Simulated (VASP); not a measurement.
## Ti: geometry relaxation (part 1 of 5)

The run: geometry relaxation of Ti (P6₃/mmc, 2 atoms in the cell). Method and program: Kohn-Sham DFT of a periodic cell, PBE, VASP PAW PBE potentials, recommended, no spin polarisation (VASP 6.6.1).

The structure derives from an entry of the Crystallography Open Database.

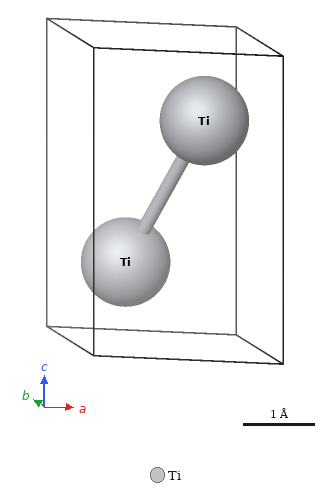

Fig. 1: The input geometry (ball-and-stick view of the cell of the calculation, seen slightly off an axis).

**INCAR**
```
SYSTEM = Ti
PREC = Accurate ; ENCUT = 200
EDIFF = 1E-7 ; ISMEAR = 0
SIGMA = 0.1 ; LREAL = .FALSE.
LASPH = .TRUE. ; NELM = 100
ALGO = Fast ; ISIF = 3
LWAVE = .FALSE. ; LCHARG = .FALSE.
GGA = PE ; IBRION = 2
NSW = 80 ; EDIFFG = -0.002
```

**KPOINTS**
```
regular mesh
0
G
  18 18 10
  0 0 0
```

**POSCAR**
```
Ti                                      
1.0
    2.8028498445     -0.0000000000      0.0000000000
   -1.4014249223      2.4273391674      0.0000000000
   -0.0000000000      0.0000000000      4.4287587686
  Ti            
     2
Direct
     0.3333333300000021    0.6666666699999979    0.2500000000000000
     0.6666666699999979    0.3333333300000021    0.7500000000000000
```

Hardware: 1 thread of Intel Xeon @ 2.50GHz (Skylake/Cascade Lake), 64 GiB of memory available, shared host.

Launch command:
```bash
cat potpaw_PBE.64/Ti_sv/POTCAR > POTCAR
mpirun -np 1 vasp_std > vasp.out
```

**OSZICAR**
```
N       E                     dE             d eps       ncg     rms          rms(c)
DAV:   1     0.148967882379E+03    0.14897E+03   -0.84281E+03  7624   0.107E+03
DAV:   2     0.216148292885E+01   -0.14681E+03   -0.14565E+03  7608   0.336E+02
DAV:   3    -0.164224767426E+02   -0.18584E+02   -0.18447E+02 13320   0.903E+01
DAV:   4    -0.168210135719E+02   -0.39854E+00   -0.39852E+00  7472   0.139E+01
DAV:   5    -0.168283764717E+02   -0.73629E-02   -0.73628E-02 10752   0.144E+00    0.169E+01
RMM:   6    -0.147253132646E+02    0.21031E+01   -0.56494E+00  7767   0.246E+01    0.529E+00
RMM:   7    -0.147366968394E+02   -0.11384E-01   -0.26138E+00  8252   0.124E+01    0.165E+00
RMM:   8    -0.147561442486E+02   -0.19447E-01   -0.29202E-01  8430   0.476E+00    0.134E+00
RMM:   9    -0.147785099119E+02   -0.22366E-01   -0.15570E-01  9505   0.206E+00    0.566E-01
RMM:  10    -0.147776547021E+02    0.85521E-03   -0.31274E-02  8531   0.148E+00    0.162E-01
RMM:  11    -0.147793098788E+02   -0.16552E-02   -0.14484E-02  9431   0.611E-01    0.951E-02
RMM:  12    -0.147795397646E+02   -0.22989E-03   -0.66379E-03  9688   0.471E-01    0.463E-02
RMM:  13    -0.147797576420E+02   -0.21788E-03   -0.28262E-03 11172   0.271E-01    0.333E-02
RMM:  14    -0.147799274634E+02   -0.16982E-03   -0.17887E-03 11139   0.192E-01    0.345E-02
RMM:  15    -0.147800899003E+02   -0.16244E-03   -0.66027E-04 10155   0.174E-01    0.161E-02
RMM:  16    -0.147801067387E+02   -0.16838E-04   -0.58665E-04 10486   0.130E-01    0.694E-03
RMM:  17    -0.147801414401E+02   -0.34701E-04   -0.30686E-04 10216   0.919E-02    0.231E-03
RMM:  18    -0.147801743105E+02   -0.32870E-04   -0.17231E-04 10370   0.720E-02    0.824E-03
RMM:  19    -0.147801575016E+02    0.16809E-04   -0.10857E-04  9813   0.596E-02    0.275E-03
RMM:  20    -0.147801626288E+02   -0.51272E-05   -0.70704E-05  9617   0.466E-02    0.114E-03
RMM:  21    -0.147801651355E+02   -0.25068E-05   -0.47214E-05  9144   0.380E-02    0.196E-03
RMM:  22    -0.147801635995E+02    0.15360E-05   -0.34720E-05  9183   0.325E-02    0.405E-03
RMM:  23    -0.147801656259E+02   -0.20264E-05   -0.22172E-05  8881   0.271E-02    0.309E-03
RMM:  24    -0.147801730219E+02   -0.73960E-05   -0.17876E-05  8897   0.238E-02    0.727E-04
RMM:  25    -0.147801765527E+02   -0.35308E-05   -0.11714E-05  8382   0.193E-02    0.382E-04
RMM:  26    -0.147801774124E+02   -0.85966E-06   -0.86027E-06  7980   0.161E-02    0.400E-04
RMM:  27    -0.147801797356E+02   -0.23232E-05   -0.61388E-06  7933   0.141E-02    0.113E-03
RMM:  28    -0.147801778548E+02    0.18808E-05   -0.46428E-06  7324   0.120E-02    0.380E-04
RMM:  29    -0.147801782965E+02   -0.44170E-06   -0.33757E-06  6404   0.100E-02    0.285E-04
RMM:  30    -0.147801780589E+02    0.23754E-06   -0.25063E-06  6052   0.864E-03    0.753E-05
RMM:  31    -0.147801779911E+02    0.67772E-07   -0.18032E-06  5739   0.752E-03    0.452E-05
RMM:  32    -0.147801782437E+02   -0.25258E-06   -0.13824E-06  5672   0.657E-03    0.483E-05
RMM:  33    -0.147801783873E+02   -0.14352E-06   -0.10099E-06  5461   0.580E-03    0.690E-05
RMM:  34    -0.147801784755E+02   -0.88274E-07   -0.76909E-07  5315   0.514E-03
   1 F= -.14780178E+02 E0= -.14775684E+02  d E =-.147802E+02
       N       E                     dE             d eps       ncg     rms          rms(c)
DAV:   1    -0.778162949169E+02   -0.63036E+02   -0.19717E+03  8288   0.524E+02    0.105E+02
RMM:   2    -0.143350698223E+02    0.63481E+02   -0.14803E+02  7291   0.174E+02    0.274E+01
RMM:   3    -0.567922532736E+01    0.86558E+01   -0.35638E+01  7859   0.596E+01    0.197E+01
RMM:   4    -0.669077884869E+01   -0.10116E+01   -0.22088E+01  9584   0.353E+01    0.343E+00
RMM:   5    -0.801607967428E+01   -0.13253E+01   -0.90338E+00 11043   0.182E+01    0.399E+00
RMM:   6    -0.840594086089E+01   -0.38986E+00   -0.28224E+00 11279   0.102E+01    0.544E+00
RMM:   7    -0.893789034454E+01   -0.53195E+00   -0.18747E+00 10663   0.836E+00    0.766E+00
RMM:   8    -0.957906781157E+01   -0.64118E+00   -0.16059E+00 11181   0.820E+00    0.123E+01
RMM:   9    -0.963567964217E+01   -0.56612E-01   -0.57868E-01 11226   0.461E+00    0.131E+01
RMM:  10    -0.960184124135E+01    0.33838E-01   -0.23496E-01 11237   0.290E+00    0.130E+01
RMM:  11    -0.947128393796E+01    0.13056E+00   -0.15059E-01  9825   0.368E+00    0.102E+01
RMM:  12    -0.946162411603E+01    0.96598E-02   -0.11705E-01 10356   0.325E+00    0.810E+00
RMM:  13    -0.948769876210E+01   -0.26075E-01   -0.47544E-02 11069   0.159E+00    0.767E+00
RMM:  14    -0.952005547105E+01   -0.32357E-01   -0.28183E-02 11184   0.106E+00    0.758E+00
RMM:  15    -0.953099051995E+01   -0.10935E-01   -0.19166E-02 10651   0.849E-01    0.752E+00
RMM:  16    -0.954701017164E+01   -0.16020E-01   -0.16898E-02 10005   0.117E+00    0.685E+00
RMM:  17    -0.955492043995E+01   -0.79103E-02   -0.20418E-02 10351   0.141E+00    0.582E+00
RMM:  18    -0.955091703097E+01    0.40034E-02   -0.13807E-02 10400   0.111E+00    0.500E+00
RMM:  19    -0.952676184235E+01    0.24155E-01   -0.42760E-02 11217   0.195E+00    0.306E+00
RMM:  20    -0.951596719422E+01    0.10795E-01   -0.38539E-02 11298   0.172E+00    0.135E+00
RMM:  21    -0.951615068265E+01   -0.18349E-03   -0.14427E-02 11255   0.968E-01    0.499E-01
RMM:  22    -0.951708872428E+01   -0.93804E-03   -0.56280E-03 10868   0.509E-01    0.156E-01
RMM:  23    -0.951751675470E+01   -0.42803E-03   -0.24477E-03 11087   0.280E-01    0.921E-02
RMM:  24    -0.951773002707E+01   -0.21327E-03   -0.14149E-03 10929   0.195E-01    0.848E-02
RMM:  25    -0.951785639599E+01   -0.12637E-03   -0.94749E-04 10333   0.154E-01    0.756E-02
RMM:  26    -0.951795124281E+01   -0.94847E-04   -0.82960E-04 10004   0.139E-01    0.562E-02
RMM:  27    -0.951803080953E+01   -0.79567E-04   -0.58361E-04  9785   0.133E-01    0.212E-02
RMM:  28    -0.951809395637E+01   -0.63147E-04   -0.56055E-04 10140   0.105E-01    0.117E-02
RMM:  29    -0.951814001166E+01   -0.46055E-04   -0.38093E-04  9728   0.883E-02    0.531E-03
RMM:  30    -0.951818009202E+01   -0.40080E-04   -0.36984E-04  9132   0.762E-02    0.143E-03
RMM:  31    -0.951821019122E+01   -0.30099E-04   -0.26653E-04  8441   0.666E-02    0.102E-03
RMM:  32    -0.951823503596E+01   -0.24845E-04   -0.24871E-04  7544   0.580E-02    0.884E-04
RMM:  33    -0.951825471821E+01   -0.19682E-04   -0.19360E-04  7367   0.513E-02    0.211E-03
RMM:  34    -0.951827121934E+01   -0.16501E-04   -0.16990E-04  6916   0.456E-02    0.262E-03
RMM:  35    -0.951828530205E+01   -0.14083E-04   -0.14172E-04  6922   0.408E-02    0.337E-03
RMM:  36    -0.951829664236E+01   -0.11340E-04   -0.11869E-04  6653   0.366E-02    0.398E-03
RMM:  37    -0.951830676630E+01   -0.10124E-04   -0.10417E-04  7310   0.331E-02    0.389E-03
RMM:  38    -0.951831503624E+01   -0.82699E-05   -0.84940E-05  6511   0.297E-02    0.403E-03
RMM:  39    -0.951832230112E+01   -0.72649E-05   -0.76329E-05  5856   0.266E-02    0.449E-03
RMM:  40    -0.951832832045E+01   -0.60193E-05   -0.62324E-05  6684   0.243E-02    0.447E-03
RMM:  41    -0.951849296460E+01   -0.16464E-03   -0.73929E-05  6120   0.219E-02    0.707E-03
RMM:  42    -0.951852723001E+01   -0.34265E-04   -0.75088E-04  6617   0.215E-02    0.808E-03
RMM:  43    -0.951855735240E+01   -0.30122E-04   -0.18857E-04  6297   0.190E-02    0.897E-03
RMM:  44    -0.951856205389E+01   -0.47015E-05   -0.11079E-04  6764   0.175E-02    0.848E-03
RMM:  45    -0.951856533956E+01   -0.32857E-05   -0.43406E-05  5818   0.153E-02    0.884E-03
RMM:  46    -0.951856791063E+01   -0.25711E-05   -0.31062E-05  5381   0.137E-02    0.907E-03
RMM:  47    -0.951856999149E+01   -0.20809E-05   -0.23975E-05  6136   0.128E-02    0.884E-03
RMM:  48    -0.951857208472E+01   -0.20932E-05   -0.21129E-05  6435   0.122E-02    0.812E-03
RMM:  49    -0.951857369319E+01   -0.16085E-05   -0.17868E-05  5489   0.107E-02    0.797E-03
RMM:  50    -0.951857500582E+01   -0.13126E-05   -0.16023E-05  5022   0.979E-03    0.810E-03
RMM:  51    -0.951857602151E+01   -0.10157E-05   -0.13926E-05  4667   0.899E-03    0.822E-03
RMM:  52    -0.951857661664E+01   -0.59513E-06   -0.12629E-05  4894   0.835E-03    0.872E-03
RMM:  53    -0.951857731052E+01   -0.69388E-06   -0.11188E-05  4339   0.770E-03    0.885E-03
RMM:  54    -0.951857790427E+01   -0.59375E-06   -0.10209E-05  4223   0.712E-03    0.898E-03
RMM:  55    -0.951857852083E+01   -0.61656E-06   -0.91879E-06  5056   0.680E-03    0.876E-03
RMM:  56    -0.951857902919E+01   -0.50836E-06   -0.84023E-06  4614   0.629E-03    0.872E-03
RMM:  57    -0.951857932502E+01   -0.29584E-06   -0.77140E-06  3850   0.577E-03    0.891E-03
RMM:  58    -0.951857958364E+01   -0.25862E-06   -0.70942E-06  3836   0.546E-03    0.907E-03
RMM:  59    -0.951857987572E+01   -0.29208E-06   -0.66415E-06  3925   0.517E-03    0.899E-03
RMM:  60    -0.951858009131E+01   -0.21558E-06   -0.61570E-06  3790   0.488E-03    0.900E-03
RMM:  61    -0.951858021451E+01   -0.12320E-06   -0.58397E-06  3532   0.457E-03    0.924E-03
RMM:  62    -0.951858024132E+01   -0.26807E-07   -0.54621E-06  4279   0.451E-03    0.958E-03
RMM:  63    -0.951858034176E+01   -0.10044E-06   -0.52406E-06  3312   0.412E-03    0.962E-03
RMM:  64    -0.951858043778E+01   -0.96018E-07   -0.49360E-06  3442   0.399E-03    0.958E-03
RMM:  65    -0.951858047646E+01   -0.38678E-07   -0.48157E-06  3314   0.380E-03    0.968E-03
RMM:  66    -0.951858051469E+01   -0.38228E-07   -0.45494E-06  3261   0.365E-03    0.969E-03
RMM:  67    -0.951858055556E+01   -0.40873E-07   -0.44873E-06  3467   0.358E-03    0.984E-03
RMM:  68    -0.951858051471E+01    0.40847E-07   -0.42771E-06  4521   0.364E-03    0.101E-02
RMM:  69    -0.951858047509E+01    0.39621E-07   -0.42539E-06  3339   0.331E-03    0.102E-02
RMM:  70    -0.951858045266E+01    0.22435E-07   -0.40516E-06  3099   0.320E-03    0.102E-02
RMM:  71    -0.951858041171E+01    0.40947E-07   -0.40782E-06  2987   0.308E-03    0.103E-02
RMM:  72    -0.951858023421E+01    0.17750E-06   -0.38937E-06  3817   0.318E-03    0.106E-02
RMM:  73    -0.951858030298E+01   -0.68763E-07   -0.39458E-06  3439   0.311E-03    0.103E-02
RMM:  74    -0.951858057073E+01   -0.26775E-06   -0.37762E-06  4918   0.328E-03    0.101E-02
RMM:  75    -0.951858061186E+01   -0.41132E-07   -0.38360E-06  2945   0.282E-03    0.101E-02
RMM:  76    -0.951858067798E+01   -0.66118E-07   -0.36674E-06  3135   0.283E-03    0.101E-02
RMM:  77    -0.951858086411E+01   -0.18613E-06   -0.37680E-06  3615   0.297E-03    0.102E-02
RMM:  78    -0.951858142142E+01   -0.55731E-06   -0.36081E-06  4791   0.316E-03    0.981E-03
RMM:  79    -0.951858165722E+01   -0.23580E-06   -0.36838E-06  3886   0.297E-03    0.985E-03
RMM:  80    -0.951858172479E+01   -0.67567E-07   -0.35418E-06  3244   0.284E-03    0.984E-03
RMM:  81    -0.951858152210E+01    0.20268E-06   -0.36328E-06  2810   0.274E-03    0.992E-03
RMM:  82    -0.951858219902E+01   -0.67691E-06   -0.34714E-06  4755   0.326E-03    0.935E-03
RMM:  83    -0.951858198676E+01    0.21226E-06   -0.35984E-06  4861   0.328E-03    0.991E-03
RMM:  84    -0.951858161949E+01    0.36727E-06   -0.34204E-06  3315   0.269E-03    0.101E-02
RMM:  85    -0.951858146262E+01    0.15687E-06   -0.35293E-06  2644   0.256E-03    0.101E-02
RMM:  86    -0.951858122881E+01    0.23381E-06   -0.33543E-06  3612   0.278E-03    0.103E-02
RMM:  87    -0.951858501093E+01   -0.37821E-05   -0.35751E-06  5090   0.443E-03    0.104E-02
RMM:  88    -0.951858484800E+01    0.16293E-06   -0.32738E-06  4628   0.371E-03    0.100E-02
RMM:  89    -0.951858468432E+01    0.16368E-06   -0.35134E-06  4907   0.341E-03    0.948E-03
RMM:  90    -0.951858437672E+01    0.30759E-06   -0.31803E-06  4663   0.361E-03    0.982E-03
RMM:  91    -0.951858418367E+01    0.19305E-06   -0.34240E-06  3400   0.288E-03    0.962E-03
RMM:  92    -0.951858368370E+01    0.49996E-06   -0.31141E-06  4579   0.326E-03    0.927E-03
RMM:  93    -0.951858351747E+01    0.16624E-06   -0.32988E-06  3664   0.312E-03    0.855E-03
RMM:  94    -0.951858328990E+01    0.22757E-06   -0.30644E-06  4176   0.304E-03    0.813E-03
RMM:  95    -0.951858312328E+01    0.16662E-06   -0.31888E-06  3995   0.323E-03    0.721E-03
RMM:  96    -0.951858289629E+01    0.22699E-06   -0.29675E-06  4675   0.344E-03    0.627E-03
RMM:  97    -0.951858278986E+01    0.10644E-06   -0.31483E-06  4867   0.415E-03    0.441E-03
RMM:  98    -0.951858261293E+01    0.17693E-06   -0.28053E-06  4282   0.340E-03    0.364E-03
RMM:  99    -0.951858234592E+01    0.26701E-06   -0.30045E-06  3294   0.293E-03    0.346E-03
RMM: 100    -0.951858196646E+01    0.37946E-06   -0.26080E-06  3555   0.293E-03
   2 F= -.95185820E+01 E0= -.95140830E+01  d E =0.526160E+01
       N       E                     dE             d eps       ncg     rms          rms(c)
DAV:   1    -0.702306455284E+02   -0.60712E+02   -0.16524E+03 11112   0.641E+02    0.900E+01
RMM:   2     0.217918669894E+00    0.70449E+02   -0.17317E+02  8619   0.147E+02    0.221E+01
RMM:   3    -0.388476076414E+01   -0.41027E+01   -0.11315E+02  8598   0.964E+01    0.109E+01
RMM:   4    -0.858057676952E+01   -0.46958E+01   -0.26811E+01  8939   0.319E+01    0.840E+00
RMM:   5    -0.110400515243E+02   -0.24595E+01   -0.12288E+01  9227   0.162E+01    0.720E+00
RMM:   6    -0.140953936368E+02   -0.30553E+01   -0.10669E+01  8386   0.266E+01    0.876E+00
RMM:   7    -0.141742571830E+02   -0.78864E-01   -0.70606E+00  8349   0.213E+01    0.178E+00
RMM:   8    -0.144878939918E+02   -0.31364E+00   -0.32479E+00  9058   0.798E+00    0.219E+00
RMM:   9    -0.146552182225E+02   -0.16732E+00   -0.16020E+00  9228   0.476E+00    0.105E+00
RMM:  10    -0.147244501691E+02   -0.69232E-01   -0.82686E-01  9121   0.343E+00    0.696E-01
RMM:  11    -0.147788810021E+02   -0.54431E-01   -0.61538E-01  8906   0.333E+00    0.280E-01
RMM:  12    -0.148179538766E+02   -0.39073E-01   -0.40711E-01  9197   0.208E+00    0.279E-01
RMM:  13    -0.148424423203E+02   -0.24488E-01   -0.27120E-01  9060   0.171E+00    0.631E-02
RMM:  14    -0.148672388617E+02   -0.24797E-01   -0.25938E-01  9702   0.116E+00    0.995E-02
RMM:  15    -0.148827524845E+02   -0.15514E-01   -0.15989E-01  9507   0.955E-01    0.144E-01
RMM:  16    -0.148961393316E+02   -0.13387E-01   -0.14260E-01  9588   0.770E-01    0.963E-02
RMM:  17    -0.149048828874E+02   -0.87436E-02   -0.92155E-02  8864   0.729E-01    0.693E-02
RMM:  18    -0.149128025020E+02   -0.79196E-02   -0.87111E-02  9105   0.594E-01    0.155E-01
RMM:  19    -0.149210238703E+02   -0.82214E-02   -0.64126E-02  9307   0.494E-01    0.175E-01
RMM:  20    -0.149310418595E+02   -0.10018E-01   -0.10164E-01  9810   0.427E-01    0.172E-01
RMM:  21    -0.149393440470E+02   -0.83022E-02   -0.85048E-02  9437   0.365E-01    0.173E-01
RMM:  22    -0.149491706906E+02   -0.98266E-02   -0.10139E-01  8992   0.341E-01    0.161E-01
RMM:  23    -0.149516737330E+02   -0.25030E-02   -0.26062E-02  8303   0.270E-01    0.166E-01
RMM:  24    -0.149539784762E+02   -0.23047E-02   -0.24586E-02  9041   0.240E-01    0.151E-01
RMM:  25    -0.149563820226E+02   -0.24035E-02   -0.18704E-02 11431   0.320E-01    0.687E-02
RMM:  26    -0.149585709702E+02   -0.21889E-02   -0.22665E-02  9875   0.212E-01    0.513E-02
RMM:  27    -0.149606490147E+02   -0.20780E-02   -0.21731E-02 10557   0.248E-01    0.420E-02
RMM:  28    -0.149623928592E+02   -0.17438E-02   -0.18894E-02  9216   0.157E-01    0.470E-02
RMM:  29    -0.149639314792E+02   -0.15386E-02   -0.17022E-02  7917   0.135E-01    0.505E-02
RMM:  30    -0.149653800359E+02   -0.14486E-02   -0.16116E-02  9560   0.138E-01    0.462E-02
RMM:  31    -0.149669332338E+02   -0.15532E-02   -0.16987E-02 11456   0.169E-01    0.615E-02
RMM:  32    -0.149682976357E+02   -0.13644E-02   -0.15290E-02  9329   0.111E-01    0.609E-02
RMM:  33    -0.149694793929E+02   -0.11818E-02   -0.13852E-02  9838   0.125E-01    0.489E-02
RMM:  34    -0.149705392973E+02   -0.10599E-02   -0.12472E-02 11208   0.142E-01    0.299E-02
RMM:  35    -0.149715983354E+02   -0.10590E-02   -0.12243E-02 11083   0.132E-01    0.179E-02
RMM:  36    -0.149725914039E+02   -0.99307E-03   -0.11208E-02 10114   0.998E-02    0.150E-02
RMM:  37    -0.149735452206E+02   -0.95382E-03   -0.10745E-02  9372   0.793E-02    0.132E-02
RMM:  38    -0.149744077730E+02   -0.86255E-03   -0.97370E-03  8554   0.714E-02    0.111E-02
RMM:  39    -0.149752211509E+02   -0.81338E-03   -0.92198E-03  8521   0.668E-02    0.106E-02
RMM:  40    -0.149759561298E+02   -0.73498E-03   -0.83576E-03  8366   0.654E-02    0.574E-03
RMM:  41    -0.149766423319E+02   -0.68620E-03   -0.78495E-03  6964   0.561E-02    0.335E-03
RMM:  42    -0.149772356218E+02   -0.59329E-03   -0.68925E-03  5978   0.520E-02    0.187E-03
RMM:  43    -0.149778058485E+02   -0.57023E-03   -0.67017E-03  6929   0.511E-02    0.169E-03
RMM:  44    -0.149783652061E+02   -0.55936E-03   -0.65559E-03  5580   0.458E-02    0.178E-03
RMM:  45    -0.149789153253E+02   -0.55012E-03   -0.64210E-03  5251   0.429E-02    0.226E-03
RMM:  46    -0.149793971431E+02   -0.48182E-03   -0.56757E-03  5011   0.406E-02    0.277E-03
RMM:  47    -0.149798766948E+02   -0.47955E-03   -0.56069E-03  3801   0.380E-02    0.300E-03
RMM:  48    -0.149803293204E+02   -0.45263E-03   -0.52897E-03  4691   0.363E-02    0.327E-03
RMM:  49    -0.149808029565E+02   -0.47364E-03   -0.54473E-03  3611   0.344E-02    0.350E-03
RMM:  50    -0.149812522457E+02   -0.44929E-03   -0.51602E-03  3500   0.328E-02    0.372E-03
RMM:  51    -0.149817054713E+02   -0.45323E-03   -0.51572E-03  3594   0.313E-02    0.397E-03
RMM:  52    -0.149821258612E+02   -0.42039E-03   -0.47975E-03  5311   0.306E-02    0.429E-03
RMM:  53    -0.149825287416E+02   -0.40288E-03   -0.45934E-03  3366   0.283E-02    0.458E-03
RMM:  54    -0.149828920250E+02   -0.36328E-03   -0.41122E-03  3062   0.269E-02    0.489E-03
RMM:  55    -0.149832177179E+02   -0.32569E-03   -0.37805E-03  3257   0.259E-02    0.518E-03
RMM:  56    -0.149834929492E+02   -0.27523E-03   -0.32459E-03  3033   0.245E-02    0.548E-03
RMM:  57    -0.149837303056E+02   -0.23736E-03   -0.28587E-03  3385   0.234E-02    0.558E-03
RMM:  58    -0.149839133045E+02   -0.18300E-03   -0.23157E-03  3191   0.223E-02    0.567E-03
RMM:  59    -0.149840694774E+02   -0.15617E-03   -0.20344E-03  4470   0.214E-02    0.580E-03
RMM:  60    -0.149841874880E+02   -0.11801E-03   -0.16409E-03  3411   0.204E-02    0.578E-03
RMM:  61    -0.149842908060E+02   -0.10332E-03   -0.14797E-03  4204   0.195E-02    0.585E-03
RMM:  62    -0.149843733474E+02   -0.82541E-04   -0.12455E-03  5031   0.195E-02    0.574E-03
RMM:  63    -0.149844503267E+02   -0.76979E-04   -0.11895E-03  4950   0.183E-02    0.604E-03
RMM:  64    -0.149845149691E+02   -0.64642E-04   -0.10474E-03  2789   0.169E-02    0.611E-03
RMM:  65    -0.149845805701E+02   -0.65601E-04   -0.10356E-03  3462   0.166E-02    0.611E-03
RMM:  66    -0.149846360056E+02   -0.55435E-04   -0.91953E-04  4204   0.162E-02    0.612E-03
```

Cost: the PBE cell relaxation behind this (2 atoms in its input) took 13 min (wall time) on one MPI rank of Intel Xeon Platinum 8259CL (Skylake/Cascade Lake). The machine was shared with other jobs, which can slow a run.
